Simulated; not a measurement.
# CaIn (Pm-3m): Grüneisen parameters

Wanted: mode Grüneisen parameters of CaIn (Pm-3m).

Main program and level: unnamed code; DFT PBEsol, scalar-relativistic, plane waves, PAW; PAW set soft_1.

### 1. The structure

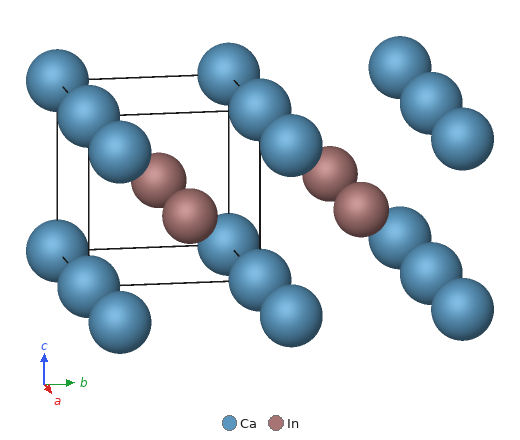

The cell as given, slightly off an axis (calcium blue, indium brown). 2×2×1 cells are drawn. Some periodic images of atoms are drawn too.

### 2. Phonons on a q mesh

The cell comes from relaxations at this level that are not shown. Stability and thermal properties need the whole zone. Linear response on a 4×4×4 q mesh gives force constants as far as a supercell of that size would.

Contents of input.yaml:

```yaml
crystal:
  lattice:
    - [3.7921361082, 0.0, 0.0]
    - [0.0, 3.7921361082, 0.0]
    - [0.0, 0.0, 3.7921361082]
  atoms:
    - { symbol: Ca, position: [0.0, 0.0, 0.0] }
    - { symbol: In, position: [0.5, 0.5, 0.5] }
kpoints:
  mp_grid: { grid: [12, 12, 12] }
hamiltonian:
  xc: pbesol
  pseudopotentials: { kind: paw, paw: { folder: soft_1 }, xc_functional: pbe }
scf:
  occupations: { method: methfessel_paxton, width: 0.2 }
output:
  eigenvalues: true
phonons:
  method: dfpt
  qmesh: [4, 4, 4]
  temperatures: { t_max: 1000, t_step: 50 }
  qpath:
    path:
      - [[0.0, 0.0, 0.0], [0.0, 0.5, 0.0], [0.5, 0.5, 0.0], [0.0, 0.0, 0.0], [0.5, 0.5, 0.5], [0.0, 0.5, 0.0]]
      - [[0.5, 0.5, 0.5], [0.5, 0.5, 0.0]]
    npoints: 10
```

Launch:

```sh
> dft run input.yaml --threads 4 --pin off --max-ram 10240MiB --backend cpu --events-out ev --progress --plain --runs-dir out
```

Numbers of over 12 decimals in the logs are rounded to 6 here.

The log of the run:

```text
Engine: dft, aarch64-unknown-linux-gnu
Pseudopotentials: kind: paw
Pseudopotential: Ca, paw, valence charge 10, recommended cutoff 420 eV (normal), soft_1/Ca.paw
Pseudopotential: In, paw, valence charge 13, recommended cutoff 420 eV (normal), soft_1/In.paw
Functional definition: PBEsol
  exchange = pbesol_x
  correlation = pbesol_c
Crystal: 2 atoms, lattice volume = 54.532 Å³
Basis set: ecut = 420 eV, 1045 PW (Γ), exchange–correlation on 54×54×54 points (8 copies of the dense FFT grid, shifted against one another)
Bands: 16, of which v1, the nominal top of the filled ones, is band 12 counted from 1 (11 counted from 0)
Symmetry: 48 space group operations
k-points: 84 of 1728
Non-local potential: Ca, projectors of the file, l = 0: 3, l = 1: 2, l = 2: 2
Non-local potential: In, projectors of the file, l = 0: 2, l = 1: 2, l = 2: 2, l = 3: 1
PAW form: soft (Blöchl's): semilocal exchange-correlation on the pseudo side does not see the compensation charge
PAW frozen core: Ca, regenerated for the run's functional, and the local potential with it (the file was generated under x = pbe(κ = 0.804, μ = 0.219515), c = pbe(β = 0.066725))
PAW frozen core: In, regenerated for the run's functional, and the local potential with it (the file was generated under x = pbe(κ = 0.804, μ = 0.219515), c = pbe(β = 0.066725))
PAW one-centre angular grid: Ca, 110 points (default); XC on 64 Gauss nodes
PAW one-centre angular grid: In, 590 points (default); XC on 64 Gauss nodes
Initial density: superposition of atomic densities (chi_scale 0.1, normalization cell, long waves kept (reshape's long-wave potential 0.00 eV rms))
Initial wavefunctions: pseudopotential atomic-orbital guess
Functional: x = pbesol(κ = 0.804, μ = 0.123457), c = pbesol(β = 0.046)
SCF iter   1: F=—  HF=-7320.967138 eV  |F-HF|=—  |Δ(HF+E_count)|=         —  Δρ=4.20e-2  dr2=1.88e0  ethr=3.10e-3  ⟨swp⟩=6.3  Hψ=7827  notcnv=0
preconditioner: auto → Kerker (q_TF=auto, 2.363 Å⁻¹)  [metal: Δε(μ)=0.034 eV  Ē_g=10.914 eV  σ=0.200 eV  W_gap=0.14  n_scr=18 (ndim 8)  ℏωp=19.5 eV  f_vac=0.000  D(μ)=1.27/eV (n_scr^D=6)]
SCF iter   2: F=—  HF=-7320.383896 eV  |F-HF|=—  |Δ(HF+E_count)|=   5.83e-1  S|Δr|=    0.00e0  Δρ=1.94e-2  dr2=4.34e-1  ethr=3.10e-3  ⟨swp⟩=2.2  Hψ=3035  notcnv=0
SCF iter   3: F=—  HF=-7320.245017 eV  |F-HF|=—  |Δ(HF+E_count)|=   1.39e-1  S|Δr|=    0.00e0  Δρ=6.60e-3  dr2=4.45e-2  ethr=1.89e-3  ⟨swp⟩=2.6  Hψ=2225  notcnv=0
SCF iter   4: F=—  HF=-7320.228114 eV  |F-HF|=—  |Δ(HF+E_count)|=   1.69e-2  S|Δr|=    0.00e0  Δρ=8.88e-4  dr2=3.53e-4  ethr=1.93e-4  ⟨swp⟩=2.5  Hψ=1957  notcnv=0
SCF iter   5: F=—  HF=-7320.228165 eV  |F-HF|=—  |Δ(HF+E_count)|=   5.09e-5  S|Δr|=    0.00e0  Δρ=2.95e-4  dr2=3.76e-5  ethr=1.54e-6  ⟨swp⟩=2.4  Hψ=2255  notcnv=0
SCF iter   6: F=—  HF=-7320.228179 eV  |F-HF|=—  |Δ(HF+E_count)|=   1.45e-5  S|Δr|=    0.00e0  Δρ=4.40e-5  dr2=1.65e-6  ethr=1.63e-7  ⟨swp⟩=2.2  Hψ=1707  notcnv=0
SCF iter   7: F=—  HF=-7320.228180 eV  |F-HF|=—  |Δ(HF+E_count)|=   1.03e-6  S|Δr|=    0.00e0  Δρ=1.36e-5  dr2=1.04e-7  ethr=7.18e-9  ⟨swp⟩=2.0  Hψ=2275  notcnv=0
SCF iter   8: F=—  HF=-7320.228180 eV  |F-HF|=—  |Δ(HF+E_count)|=   2.12e-9  S|Δr|=    0.00e0  Δρ=2.37e-6  dr2=2.29e-9  ethr=4.52e-10  ⟨swp⟩=1.9  Hψ=1794  notcnv=0
SCF iter   9: F=—  HF=-7320.228180 eV  |F-HF|=—  |Δ(HF+E_count)|=  8.65e-10  S|Δr|=    0.00e0  Δρ=3.54e-7  dr2=5.96e-11  ethr=9.96e-12  ⟨swp⟩=2.1  Hψ=1949  notcnv=0
SCF iter  10: F=-7320.228180 eV  HF=-7320.228180 eV  |F-HF|=3.64e-12  |Δ(HF+E_count)|=  4.55e-12  S|Δr|=    0.00e0  Δρ=4.32e-8  dr2=9.45e-13  ethr=1.00e-12  ⟨swp⟩=6.7  Hψ=5820  notcnv=0
the search or the solves at the SCF's close seem to have found levels that the self-consistency loop had missed (the run counts 2). By its estimate they hold under 1e-12 electrons; where the run keeps them, the occupations were computed again with them
SCF 1 converged in 10 iterations: F = -7320.228180 eV  dr2 = 9.45e-13
  greatest PAW one-centre occupation: 0.995 electrons in one spin orbital (limit 2), on the Ca atom at site 0 (counted from 0), in its partial waves of l = 0
phonons: the bands overlap, so this run is a metal and interpolates without the dipole-dipole term. If the crystal is really an insulator or semiconductor, its LO-TO splitting is missing
NSCF: frozen V_eff on 84 k-points
NSCF: frozen V_eff on 196 k-points
DFPT response loops at q = (0, 0, 0) (fractional): preconditioner auto → Kerker (q_TF=auto, 2.363 Å⁻¹) (partly filled bands, converged f_vac=0.000); β = 1.00, the filter's whole step (`scf.mixing.beta` (0.50) is not read by the response loops under this deck's `scf.mixing.preconditioner`; to damp them name `kerker` or `kerker_dos`, under which they read `scf.mixing.beta`, and type it under 1.00, their step now; both keys bind the ground state too); Broyden in place of MSR1
NSCF: frozen V_eff on 1176 k-points
DFPT response loops at q = (0, 0, 0.25) (fractional): mixed as the last ones told, above
NSCF: frozen V_eff on 686 k-points
DFPT response loops at q = (0, 0, -0.5) (fractional): mixed as the last ones told, above
NSCF: frozen V_eff on 2016 k-points
DFPT response loops at q = (0, 0.25, 0.25) (fractional): mixed as the last ones told, above
NSCF: frozen V_eff on 1176 k-points
DFPT response loops at q = (0, 0.25, -0.5) (fractional): mixed as the last ones told, above
NSCF: frozen V_eff on 686 k-points
DFPT response loops at q = (0, -0.5, -0.5) (fractional): mixed as the last ones told, above
NSCF: frozen V_eff on 1872 k-points
DFPT response loops at q = (0.25, 0.25, 0.25) (fractional): mixed as the last ones told, above
NSCF: frozen V_eff on 2016 k-points
DFPT response loops at q = (0.25, 0.25, -0.5) (fractional): mixed as the last ones told, above
NSCF: frozen V_eff on 1176 k-points
DFPT response loops at q = (0.25, -0.5, -0.5) (fractional): mixed as the last ones told, above
NSCF: frozen V_eff on 392 k-points
DFPT response loops at q = (-0.5, -0.5, -0.5) (fractional): mixed as the last ones told, above
SCF converged after 10 iterations
Stability not checked: this state was not tested for a lower state beside it, because cold or Methfessel-Paxton smearing, or corrected tetrahedra, fill the levels in a way that the test cannot read (fill_not_monotonic; see scf.lower_state_search)
Free energy (F): -7320.228180 eV
Harris-Foulkes:  -7320.228180 eV  (|F-HF|=3.64e-12)
Internal energy: -7320.227773 eV  (E = F + TS)
E sigma→0 (E₀):  -7320.228079 eV
Entropy (-TS):   -0.000407 eV (-0.204 meV/atom)
Fermi energy:    8.948001 eV
--- Per-component energies (eV) ---
  E_band       = -166.261730
  E_kinetic    = 472.819149
  E_local      = -1774.165187  (includes V_loc(G=0)·N_el)
  E_nonlocal   = 418.516358
  E_hartree    = 656.062927
  E_xc         = -269.278729
  E_vxc        = -248.805612  (∫ρ·V_xc dr)
  E_paw        = -4979.579700  (= ΣΔE_a)
  E_vpaw       = -346.752447  (= ΣTr[D̂ρ^β])
  E_aug_tail   = 0.000130  (compensation charges beyond the density's cutoff)
  E_ewald      = -1844.957418
  E_core_change = 0.354698  (= ΣΔE_core)
  E_smearing   = -0.000407  (= −TS)
  E_closure    = -0.000000  (closes the sum)
  Σ components = -7320.228180   (vs F -7320.228180, Δ=0.00e0)
--- Band table (eV; the first three rows and the last of 84) ---
  k-point 0: bands = [... 8 lower, -5.2782, 1.3646, 10.1227, 10.1227, 12.0157, 12.0157, 12.0157, 13.2060]
  k-point 1: bands = [... 8 lower, -5.2778, 1.4428, 9.8239, 10.1516, 11.8347, 11.8347, 11.9412, 13.2088]
  k-point 2: bands = [... 8 lower, -5.2768, 1.6742, 8.9817, 10.2334, 11.4979, 11.4979, 12.0469, 13.2165]
  k-point 83: bands = [... 8 lower, -5.1805, 6.5417, 7.4936, 7.4936, 7.4936, 12.5317, 12.5317, 12.5317]
--- Phonons (Γ-DFPT): 2 representative perturbations + reference (Σ response iterations 6) ---
  ASR residual: 6.965e-5 → 0.000e0 eV/Å²; symmetrization residual: 8.499e-6 eV/Å²
  ASR residual per site (eV/Å²): 6.97e-5 4.65e-8
  Γ frequencies (cm⁻¹): 0.00 0.00 0.00 159.29 159.29 159.29
--- Phonons (arbitrary-q DFPT): 10 irreducible q on the 4×4×4 mesh ---
  q = [0.0000, 0.0000, 0.0000] (star 1, of the zone-centre solve; hermiticity 6.13e-6, symmetrization 6.98e-12): -0.00 0.00 0.00 159.29 159.29 159.29
  q = [0.0000, 0.0000, 0.2500] (star 6, 4 solved perturbations in 1848 linear systems a pass and spin channel, the states on 588 of 1728 k-point pairs; hermiticity 4.04e-6, symmetrization 3.21e-12): 59.07 59.07 60.91 153.23 153.23 167.56
  q = [0.0000, 0.0000, -0.5000] (star 3, 4 solved perturbations in 1078 linear systems a pass and spin channel, the states on 343 of 1728 k-point pairs; hermiticity 1.79e-13, symmetrization 1.88e-12): 72.66 85.48 85.48 144.55 144.55 186.04
  q = [0.0000, 0.2500, 0.2500] (star 12, 4 solved perturbations in 3108 linear systems a pass and spin channel, the states on 1008 of 1728 k-point pairs; hermiticity 7.63e-6, symmetrization 2.24e-13): 32.15 74.03 84.22 145.84 160.66 178.97
  q = [0.0000, 0.2500, -0.5000] (star 12, 6 solved perturbations on 588 of 1728 k-point pairs; hermiticity 3.24e-6, symmetrization 4.20e-14): 41.69 66.60 87.27 135.88 173.84 183.80
  q = [0.0000, -0.5000, -0.5000] (star 3, 4 solved perturbations in 1078 linear systems a pass and spin channel, the states on 343 of 1728 k-point pairs; hermiticity 5.49e-6, symmetrization 1.83e-13): 22.65 22.65 88.87 127.98 195.26 195.26
  q = [0.2500, 0.2500, 0.2500] (star 8, 2 solved perturbations on 936 of 1728 k-point pairs; hermiticity 4.58e-6, symmetrization 4.35e-13): 64.77 64.77 78.31 160.97 170.93 170.93
  q = [0.2500, 0.2500, -0.5000] (star 12, 4 solved perturbations in 3108 linear systems a pass and spin channel, the states on 1008 of 1728 k-point pairs; hermiticity 1.00e-6, symmetrization 1.31e-12): 36.86 71.54 88.16 162.63 167.66 184.11
  q = [0.2500, -0.5000, -0.5000] (star 6, 4 solved perturbations in 1848 linear systems a pass and spin channel, the states on 588 of 1728 k-point pairs; hermiticity 4.43e-6, symmetrization 1.37e-12): 53.36 53.36 92.44 157.15 185.01 185.01
  q = [-0.5000, -0.5000, -0.5000] (star 1, 2 solved perturbations on 196 of 1728 k-point pairs; hermiticity 6.33e-13, symmetrization 1.77e-12): 74.20 74.20 74.20 174.85 174.85 174.85
  sum rule: each row above includes the acoustic sum rule's correction from the zone centre's row sums; it moved no ω² by more than (0.69 cm⁻¹)²
  mesh force constants: q→R imaginary residual 3.37e-18; ASR residual 6.965e-5 → 0.000e0 eV/Å²; symmetrization residual 2.665e-15 eV/Å²
  interpolated dispersion: 62 rows × 6 modes
  density of states and harmonic sums: on the 16×16×16 q-mesh, interpolated from the force constants of a 4×4×4 supercell (no non-analytic term)
  largest difference from the sums on the solved wave vectors: F 1.17e-2 eV, S 1.57e-5 and C_V 3.98e-6 eV/K
  zero-point energy: 0.042909 eV/cell   skipped modes (ω ≤ 0): 3   left out of the sums: 1.22e-4 of the cell's modes: C_V's classical limit lies that fraction below 3 k_B per atom; for a crystal, a wire or a layer, F and S can be off by more, and a phonons.interpolated_qmesh denser along its periods is the remedy for the sampling
```

Elapsed: 5 min, on 4 threads of Arm Neoverse V2, shared host; peak memory 2.2 GiB; 19 min of CPU time.

This step gave:

- volume per atom: 27.27 Å³
- gap on the k-mesh: 0 eV
- sum-rule residual before enforcement: 6.97e-5 eV/Å²
- lowest frequency on the path: 0 cm⁻¹
- point group: m-3m
- highest frequency: 195.3 cm⁻¹
- mean frequency: 115.4 cm⁻¹
- Debye temperature (second moment): 237 K
- logarithmic mean frequency: 100.5 cm⁻¹
- highest optical zone-centre mode (no LO-TO term): 159.3 cm⁻¹
- lowest optical zone-centre mode: 159.3 cm⁻¹
- lowest mode on the q mesh (acoustic ones at the zone centre apart): 22.65 cm⁻¹
- zero-point energy per atom: 21.45 meV
- heat capacity at 300 K: 24.19 J/(mol atoms K)
- vibrational entropy at 300 K: 43.53 J/(mol atoms K)
- widest gap in the phonon spectrum: 93.5, 128 cm⁻¹

Frequencies (cm⁻¹) solved at each irreducible wavevector; negative means imaginary. Frequencies by wavevector, by row:

```
q in reciprocal lattice units  star  mode 1  mode 2  mode 3  mode 4  mode 5  mode 6
                        0 0 0     1       0       0       0   159.3   159.3   159.3
                     0 0 0.25     6    59.1    59.1    60.9   153.2   153.2   167.6
                     0 0 -0.5     3    72.7    85.5    85.5   144.6   144.6     186
                  0 0.25 0.25    12    32.1      74    84.2   145.8   160.7     179
                  0 0.25 -0.5    12    41.7    66.6    87.3   135.9   173.8   183.8
                  0 -0.5 -0.5     3    22.6    22.6    88.9     128   195.3   195.3
               0.25 0.25 0.25     8    64.8    64.8    78.3     161   170.9   170.9
               0.25 0.25 -0.5    12    36.9    71.5    88.2   162.6   167.7   184.1
               0.25 -0.5 -0.5     6    53.4    53.4    92.4   157.2     185     185
               -0.5 -0.5 -0.5     1    74.2    74.2    74.2   174.8   174.8   174.8
```

Symmetry leaves 10 wavevectors to solve. The lowest mode among them, the acoustic zeros apart, lies at q = (0, -0.5, -0.5) and is real, 22.6 cm⁻¹.

### 3. Relaxing at another volume, volume ratio 0.97

The volume is scaled by 0.97 and held; symmetry leaves nothing to relax, so this is a single point. The modes can then be followed against volume.

input.yaml, the sections that differ from step 2:

```yaml
crystal:
  lattice:
    - [3.753829084, 0.0, 0.0]
    - [0.0, 3.753829084, 0.0]
    - [0.0, 0.0, 3.753829084]
  atoms:
    - { symbol: Ca, position: [0.0, 0.0, 0.0] }
    - { symbol: In, position: [0.5, 0.5, 0.5] }
output:
  forces: true
  stress: true
  eigenvalues: true
# kpoints, hamiltonian, scf: as in step 2
# phonons: removed
```

The log of the run:

```text
[...]
Crystal: 2 atoms, lattice volume = 52.896 Å³
Basis set: ecut = 420 eV, 1021 PW (Γ), exchange–correlation on 54×54×54 points (8 copies of the dense FFT grid, shifted against one another)
Bands: 16, of which v1, the nominal top of the filled ones, is band 12 counted from 1 (11 counted from 0)
Symmetry: 48 space group operations
[...]
k-points: 84 of 1728
[...]
--- Band table (eV; the first three rows and the last of 84) ---
  k-point 0: bands = [... 8 lower, -4.9368, 1.5966, 10.4602, 10.4602, 12.4626, 12.4626, 12.4626, 13.6472]
  k-point 1: bands = [... 8 lower, -4.9364, 1.6774, 10.1691, 10.4892, 12.2665, 12.2665, 12.3852, 13.6497]
  k-point 2: bands = [... 8 lower, -4.9353, 1.9165, 9.3347, 10.5715, 11.9080, 11.9080, 12.4841, 13.6567]
  k-point 83: bands = [... 8 lower, -4.8315, 6.9782, 7.7765, 7.7765, 7.7765, 13.0028, 13.0028, 13.0028]
[key lines of the parts left out:]
SCF converged after 8 iterations
Free energy (F): -7320.221820 eV
Fermi energy:    9.291770 eV
P = ⅓ Tr σ = 1.2765 GPa (12.765 kbar)
```

The job ended after 1.2 s (4 threads; peak memory 0.36 GiB).

Numbers from this step:

```yaml
pressure: 1.276 GPa
volume_per_atom: 26.45 Å³
```

The run ends at a pressure of 1.28 GPa.

### 4. Phonons at the other volume, volume ratio 0.97

The phonons are repeated at this volume on the same k and q meshes.

input.yaml, the sections that differ from step 3:

```yaml
output:
  eigenvalues: true
phonons:
  method: dfpt
  qmesh: [4, 4, 4]
  temperatures: { t_max: 1000, t_step: 50 }
  qpath:
    path:
      - [[0.0, 0.0, 0.0], [0.0, 0.5, 0.0], [0.5, 0.5, 0.0], [0.0, 0.0, 0.0], [0.5, 0.5, 0.5], [0.0, 0.5, 0.0]]
      - [[0.5, 0.5, 0.5], [0.5, 0.5, 0.0]]
    npoints: 10
# crystal, kpoints, hamiltonian, scf: as in step 3
```

The log of the run:

```text
[...]
Crystal: 2 atoms, lattice volume = 52.896 Å³
Basis set: ecut = 420 eV, 1021 PW (Γ), exchange–correlation on 54×54×54 points (8 copies of the dense FFT grid, shifted against one another)
Bands: 16, of which v1, the nominal top of the filled ones, is band 12 counted from 1 (11 counted from 0)
Symmetry: 48 space group operations
k-points: 84 of 1728
[...]
SCF iter   1: F=—  HF=-7320.979678 eV  |F-HF|=—  |Δ(HF+E_count)|=         —  Δρ=4.33e-2  dr2=1.92e0  ethr=3.10e-3  ⟨swp⟩=6.2  Hψ=7893  notcnv=0
[...]
SCF iter  10: F=-7320.221820 eV  HF=-7320.221820 eV  |F-HF|=1.82e-12  |Δ(HF+E_count)|=  3.64e-12  S|Δr|=    0.00e0  Δρ=4.06e-8  dr2=9.63e-13  ethr=1.00e-12  ⟨swp⟩=6.6  Hψ=5868  notcnv=0
[...]
SCF 1 converged in 10 iterations: F = -7320.221820 eV  dr2 = 9.63e-13
[...]
NSCF: frozen V_eff on 84 k-points
[...]
SCF converged after 10 iterations
[...]
Free energy (F): -7320.221820 eV
[...]
Internal energy: -7320.221361 eV  (E = F + TS)
E sigma→0 (E₀):  -7320.221705 eV
Entropy (-TS):   -0.000459 eV (-0.230 meV/atom)
Fermi energy:    9.291772 eV
[...]
--- Band table (eV; the first three rows and the last of 84) ---
  k-point 0: bands = [... 8 lower, -4.9368, 1.5966, 10.4602, 10.4602, 12.4626, 12.4626, 12.4626, 13.6472]
  k-point 1: bands = [... 8 lower, -4.9364, 1.6774, 10.1691, 10.4892, 12.2665, 12.2665, 12.3852, 13.6498]
  k-point 2: bands = [... 8 lower, -4.9353, 1.9165, 9.3347, 10.5715, 11.9080, 11.9080, 12.4841, 13.6567]
  k-point 83: bands = [... 8 lower, -4.8315, 6.9782, 7.7765, 7.7765, 7.7765, 13.0028, 13.0028, 13.0028]
[...]
ASR residual: 4.344e-5 → 0.000e0 eV/Å²; symmetrization residual: 7.701e-6 eV/Å²
  ASR residual per site (eV/Å²): 4.34e-5 6.62e-7
  Γ frequencies (cm⁻¹): 0.00 0.00 0.00 167.74 167.74 167.74
--- Phonons (arbitrary-q DFPT): 10 irreducible q on the 4×4×4 mesh ---
[...]
interpolated dispersion: 62 rows × 6 modes
[...]
```

Elapsed: 5 min, on 4 threads; peak memory 2.1 GiB.

Numbers from this step:

```yaml
sum_rule_residual_before_enforcement: 4.34e-5 eV/Å²
highest_frequency: 204.7 cm⁻¹
mean_frequency: 120.8 cm⁻¹
debye_temperature_second_moment: 248 K
logarithmic_mean_frequency: 104.9 cm⁻¹
highest_optical_zone_centre_mode_no_lo_to_term: 167.7 cm⁻¹
lowest_optical_zone_centre_mode: 167.7 cm⁻¹
lowest_mode_on_the_q_mesh_acoustic_ones_at_the_zone_centre_apart: 19.84 cm⁻¹
zero_point_energy_per_atom: 22.47 meV
heat_capacity_at_300_k: 24.11 J/(mol atoms K)
vibrational_entropy_at_300_k: 42.50 J/(mol atoms K)
widest_gap_in_the_phonon_spectrum: 97.7, 133.6 cm⁻¹
```

Frequencies (cm⁻¹) solved at each irreducible wavevector; negative means imaginary. Frequencies by wavevector, by row:

```
q in reciprocal lattice units  star  mode 1  mode 2  mode 3  mode 4  mode 5  mode 6
                        0 0 0     1       0       0       0   167.7   167.7   167.7
                     0 0 0.25     6    61.8    61.8    64.2   161.2   161.2   176.2
                     0 0 -0.5     3      77    89.7    89.7   151.9   151.9   194.3
                  0 0.25 0.25    12    32.4    77.5    88.4   153.2   168.5   187.9
                  0 0.25 -0.5    12    43.3    69.1    91.5   142.4   182.4   192.2
                  0 -0.5 -0.5     3    19.8    19.8    93.1   133.6   204.7   204.7
               0.25 0.25 0.25     8    67.7    67.7    81.4   168.2   179.5   179.5
               0.25 0.25 -0.5    12    38.1    74.2    92.6   170.8   175.6   192.8
               0.25 -0.5 -0.5     6    55.8    55.8    96.6   164.5   194.1   194.1
               -0.5 -0.5 -0.5     1    78.7    78.7    78.7   183.6   183.6   183.6
```

The highest optical zone-centre mode (no LO-TO term) is 167.7 cm⁻¹, +8.5 cm⁻¹ against the base run.

[end of part 1 of 2]

[Logs are printed without paths, hosts, clocks, repeated set-up lines and the standing remarks that a program may print on its own settings, such as how far it seeks lower states.]

[Hosts, paths, dates, database ids (printed as entryN), source tags and the programs' standing remarks are cut or masked in the printed files.]
